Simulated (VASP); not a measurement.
# Electron bands of K₂Te

K₂Te, cubic, space group Fm3̄m (No. 225), a = 8.233 Å. The plot shows bands taken from an LDA calculation by VASP (a plane-wave cutoff of 350 eV and 6 × 6 × 6 k-points). Dots are the computed points. Zero is the top of the valence band.

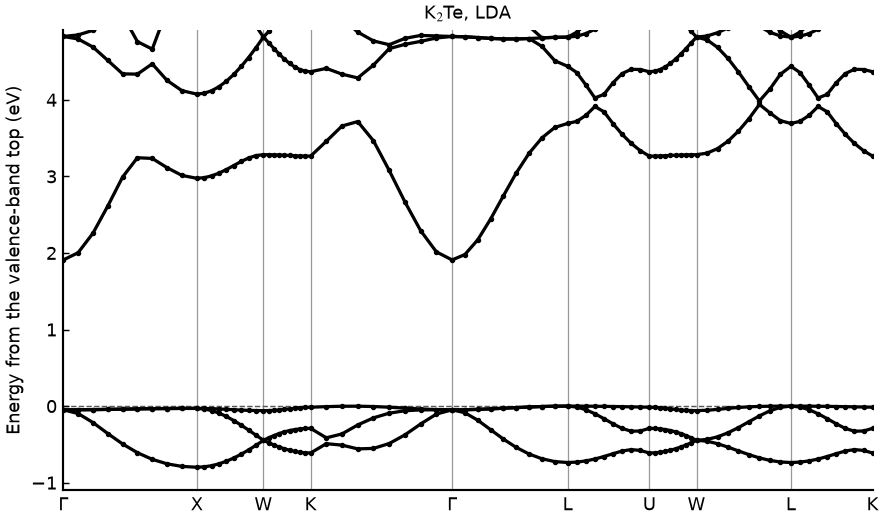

Along this path the valence-band top lies at L and the conduction-band bottom at Γ. The gap between them is 1.91 eV and indirect; the smallest vertical gap is 1.96 eV, at Γ. Another maximum, between K and Γ (about 33 % of the way from K), lies only 1 meV lower. The top valence bands (3 of them) reach down to −0.8 eV. Gaps from LDA tend to fall short of measured ones, often by a third or more. Spin–orbit coupling is left out; with Te in the crystal it would split and shift some of these bands, gaps included.

Measured cost: 18 s on 4 MPI ranks of Intel Xeon 6975P-C (Granite Rapids), shared host (VASP, SCF and bands, LDA, K2Te, 3 atoms, k-mesh 6×6×6, cutoff 350 eV).
